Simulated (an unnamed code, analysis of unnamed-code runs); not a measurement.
# Migration in Ba2ZnF6 (I4/mmm): V_F hop (2.8 Å), charge 0, part 2 of 5

Wanted: path and barrier of a jump of F in Ba2ZnF6 (I4/mmm) at charge 0. The case: V_F hop (2.8 Å), in a cell of 36 host atoms with 1 F taken out.

unnamed code; plane-wave PAW DFT, LDA; nudged elastic band between two relaxed defect structures.

So far: The starting structure; Relaxation of the start point, charge 0.

## Step 2: Relaxation of the start point, charge 0 (continued)

Level of this step: plane-wave PAW DFT, LDA; relaxation of all atoms of a defect supercell (unnamed code).

The steps of the relaxation:

```
step  energy less that of the first step (eV)  largest force component (eV/Å)
   1                                   0.0000                          0.6280
   2                                   0.1167                          0.9835
   3                                  -0.2585                          0.3357
   4                                  -0.3194                          0.0552
   5                                  -0.3692                          0.2711
   6                                  -0.4821                          0.2266
   7                                  -0.5190                          0.0189
   8                                  -0.5190                          0.0191
   9                                  -0.5196                          0.0173
```

Relaxation step 2 was tried and not accepted.

The atoms that moved most (Å, from the sites as typed, ahead of the random displacement, the mean shift of all atoms taken out):

```
atom      dx      dy      dz  length
 F35   0.476   0.040  -0.019   0.479
 F32  -0.037   0.468  -0.041   0.472
 F24   0.042  -0.451  -0.005   0.453
 F18  -0.447  -0.043   0.006   0.449
 F27  -0.446   0.010  -0.001   0.446
 F15  -0.012  -0.442  -0.021   0.443
  F6   0.014   0.430   0.016   0.431
  F9   0.429  -0.012   0.025   0.430
```

The relaxed structure:

```xyz
35
Lattice="0.0000 -8.0739 0.0000 8.0739 0.0000 0.0000 -2.0185 2.0185 7.7571" Properties=species:S:1:pos:R:3 pbc="T T T"
Ba    1.9720   -1.9913    5.4222
Ba   -0.0099    0.0103    2.2803
Zn    2.0250   -2.0294    0.0244
F     2.0441   -2.0501    1.9232
F    -0.0046    0.0027    5.8630
F     0.0152   -1.5912    0.0134
F     1.9983    0.0071    3.8534
F    -0.0008   -2.0190    3.8441
F     2.4481   -0.0148    0.0216
Ba    6.0929   -1.9739    5.4343
Ba    4.0449    0.0063    2.3512
Zn    6.0513   -2.0297   -0.0003
F     6.0269   -2.0436    1.9120
F     4.0470    0.0033    5.8461
F     4.0254   -2.4633   -0.0241
F     6.0744    0.0063    3.8524
F     4.0315   -2.0446    3.9471
F     5.6090   -0.0463    0.0029
Ba    1.9849   -6.1021    5.4447
Ba   -0.0128   -4.0533    2.3406
Zn    2.0250   -6.0509   -0.0009
F     2.0462   -6.0301    1.9105
F    -0.0065   -4.0515    5.8451
F     0.0427   -6.5099   -0.0082
F     2.0555   -4.0594    3.9455
F    -0.0114   -6.0626    3.8587
F     1.5736   -4.0295   -0.0040
Ba    6.0989   -6.0924    5.4568
Ba    4.0488   -4.0505    2.3297
Zn    6.0521   -6.0516   -0.1680
F     6.0312   -6.0328    1.7894
F     4.0006   -5.5900   -0.0437
F     6.0172   -4.0414    3.9500
F     4.0573   -6.0315    3.9497
F     6.5327   -3.9999   -0.0223
```

Neighbours of F25 at the end:

```
atom  distance (Å)
Ba19         2.535
 Ba1         2.543
Ba29         2.566
Ba20         2.618
 F23         2.804
 F34         2.810
 F17         2.822
 F22         2.833
  F4         2.851
 F26         2.880
```

Numbers from this step:

```
free energy                                                                                       : -77531.5059 eV
total moment                                                                                      : 1 μB
integral of the absolute spin density                                                             : 1.033 μB
spin contamination                                                                                : 9.24e-4
largest move from the ideal geometry of this structure, a common shift of the far atoms taken out : 0.5012 Å
```

The relaxation gained 0.520 eV and ended with a largest force component of 0.017 eV/Å.

## Step 3: Relaxation of the end point, charge 0

The end point is relaxed in the same cell and settings, so that the two energies compare.

Contents of q0_M1.end/input.yaml:

```yaml
crystal:
  lattice:
    - [0.0, -8.07388578, 0.0]
    - [8.07388578, 0.0, 0.0]
    - [-2.01847145, 2.01847145, 7.75712518]
  atoms:
    - { symbol: Ba, position: [0.42505015, 0.42505015, 0.7002006] }
    - { symbol: Ba, position: [0.07494985, 0.07494985, 0.2997994] }
[... 14 atom lines left out ...]
    - { symbol: F, position: [0.375, 0.625, 0.5] }
    - { symbol: F, position: [0.0, 0.75, 0.0] }
    - { symbol: Ba, position: [0.92505015, 0.42505015, 0.7002006] }
[... 3 atom lines left out ...]
    - { symbol: F, position: [0.68830179, 0.18830179, 0.75320716] }
[... 1 atom line left out ...]
    - { symbol: F, position: [0.689682, 0.689682, 0.758728] }
[... 3 atom lines left out ...]
    - { symbol: Ba, position: [0.57494985, 0.57494985, 0.2997994] }
    - { symbol: Zn, position: [0.75, 0.75, 0.0] }
[... 1 atom line left out ...]
    - { symbol: F, position: [0.75, 0.5, 0.0] }
    - { symbol: F, position: [0.625, 0.875, 0.5] }
    - { symbol: F, position: [0.875, 0.625, 0.5] }
    - { symbol: F, position: [0.5, 0.75, 0.0] }
basis:
  ecutwfc: 420
  xc_grid: 2
hamiltonian:
  xc: lda
kpoints:
  mp_grid: { grid: [1, 1, 1] }
magnetization:
  spin_polarized: true
  initial_magnetization: 1
  spin_locking: { lock_magnetization: hard }
scf:
  occupations: { method: fixed }
  max_iter: 60
output:
  forces: true
relax:
  f_tol: 0.02
  max_steps: 70
  random_displacement: { amplitude: 0.03, seed: 7252 }
```

On the command line:

```bash
> dft run input.yaml --threads 4 --pin off --max-ram 7536MiB --backend cpu --events-out ev --progress --plain --runs-dir out
```

Numbers of over 12 decimals in the logs are rounded to 6 here.

Output:

```text
[...]
Crystal: 35 atoms, lattice volume = 505.669 Å³
Basis set: ecut = 420 eV, 9911 PW (Γ), exchange–correlation on 108×108×120 points (8 copies of the dense FFT grid, shifted against one another)
Bands: 180, of which v1, the nominal top of the filled ones, is band 145 counted from 1 (144 counted from 0)
Symmetry: 1 space group operations
k-points: 1
[...]
Starting moments: Σ|m| = 1 μB on 35 of 35 sites
[...]
SCF iter   1: F=—  HF=-77573.541471 eV  |F-HF|=—  |Δ(HF+E_count)|=         —  Δρ=9.25e-2 (↑9.25e-2 ↓9.10e-2)  dr2=1.48e2  dr2_m=6.49e-2  M=1.000 μB ∫|m|=1.040 μB  β_m=0.30  ethr=3.10e-3  ⟨swp⟩=7.0  Hψ=1392  notcnv=0  defer=58
[...]
- { symbol: F, position: [0.380311, 0.130903, 0.501099] }
    - { symbol: F, position: [0.007446, 0.300160, 0.028445] }
    - { symbol: Ba, position: [0.422553, 0.922515, 0.696456] }
    - { symbol: Ba, position: [0.075035, 0.580273, 0.301659] }
    - { symbol: Zn, position: [0.249994, 0.750997, 0.000134] }
    - { symbol: F, position: [0.311960, 0.811468, 0.250357] }
    - { symbol: F, position: [0.186152, 0.692776, 0.750012] }
[...]
- { symbol: Ba, position: [0.937277, 0.426665, 0.706199] }
    - { symbol: Ba, position: [0.573124, 0.065245, 0.292112] }
    - { symbol: Zn, position: [0.748574, 0.250958, -1.0663326778951576e-5] }
[...]
- { symbol: Ba, position: [0.927987, 0.926460, 0.697977] }
    - { symbol: Ba, position: [0.574149, 0.580576, 0.297194] }
    - { symbol: Zn, position: [0.749223, 0.747455, -0.005435] }
[...]
- { symbol: F, position: [0.701268, 0.504869, 0.017699] }
    - { symbol: F, position: [0.627048, 0.876705, 0.505748] }
    - { symbol: F, position: [0.872258, 0.621121, 0.498884] }
    - { symbol: F, position: [0.498699, 0.801781, -0.006726] }
[key lines of the parts left out:]
SCF converged after 7 iterations
Magnetization: 1.0000 μB (145.0000 up, 144.0000 down)
Free energy (F): -77531.123033 eV
Fermi energy:    10.423915 (↑ 10.423915, ↓ 5.861178) eV
```

The job ended after 28 s (4 threads of Arm Neoverse V1, shared host; peak memory 0.79 GiB; 1.8 min of CPU time).

Relaxation path:

```
step  energy less that of the first step (eV)  largest force component (eV/Å)
   1                                   0.0000                          0.8087
   2                                  -0.0263                          0.7435
   3                                  -0.3698                          0.3093
   4                                  -0.5026                          0.1111
   5                                  -0.5543                          0.1297
   6                                  -0.5916                          0.0320
   7                                  -0.5949                          0.0095
```

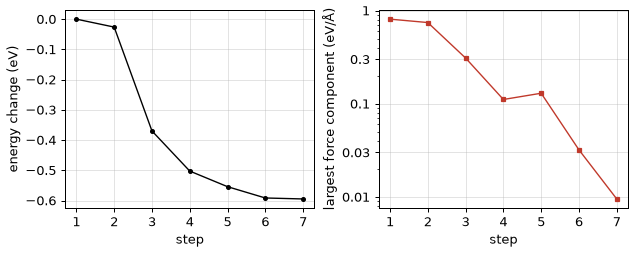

Energy and largest force along the relaxation.

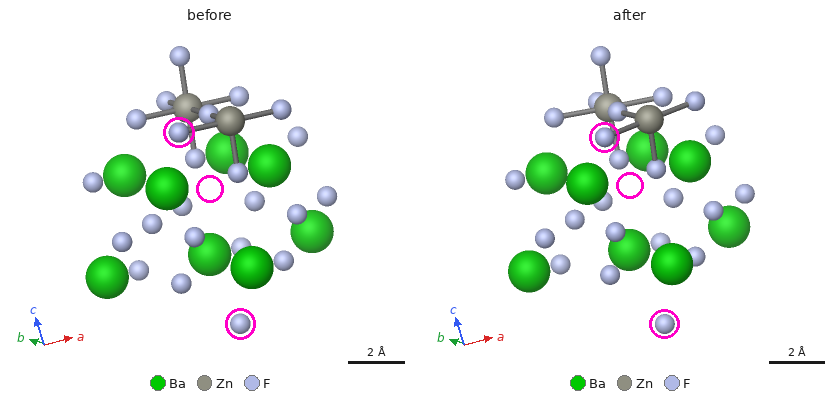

Before and after: the atoms that start within 5 Å of the centre. F27, which moves most, is ringed if it is among them. A ring with no atom in it marks the middle of the ideal hop.

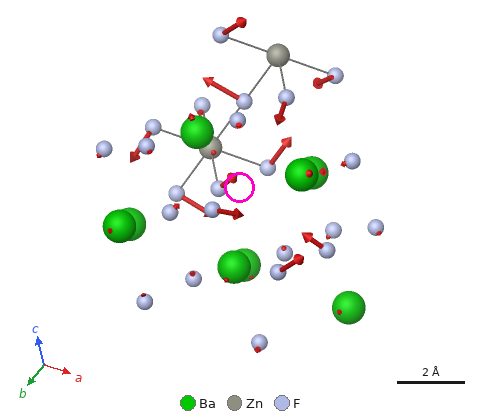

Displacements in the relaxation from the typed sites near the centre, exaggerated, the mean shift taken out; the longest in the cell stands for 0.46 Å. A ring marks the middle of the ideal hop wherever no atom is near it.

The atoms that moved most (Å, from the sites as typed, ahead of the random displacement, the mean shift of all atoms taken out):

```
atom      dx      dy      dz  length
 F27  -0.414  -0.002  -0.207   0.463
 F32   0.003   0.432   0.140   0.454
 F35   0.431   0.000  -0.049   0.434
  F6   0.000   0.425   0.056   0.429
 F18  -0.424  -0.002  -0.006   0.424
 F24  -0.001  -0.389  -0.146   0.416
  F9   0.347   0.000   0.224   0.413
 F15   0.002  -0.407   0.000   0.407
```

Neighbours of F25 at the end:

```
atom  distance (Å)
Zn30         1.958
 Ba1         2.716
Ba19         2.736
 F17         2.762
 F32         2.765
 F34         2.771
 F18         2.824
 F35         2.884
```

This step gave:

```
free energy                                                                                       : -77531.1230 eV
total moment                                                                                      : 1 μB
integral of the absolute spin density                                                             : 1.038 μB
spin contamination                                                                                : 2.50e-4
largest move from the ideal geometry of this structure, a common shift of the far atoms taken out : 0.4637 Å
```

The relaxation gained 0.595 eV and ended with a largest force component of 0.0095 eV/Å. The end lies 0.383 eV above the start.

(Continued in part 3 of 5.)

[Logs are printed without paths, hosts, clocks, repeated set-up lines and the standing remarks that a program may print on its own settings, such as how far it seeks lower states.]

[Hosts, paths, dates, database ids (printed as entryN), source tags and the programs' standing remarks are cut or masked in the printed files.]
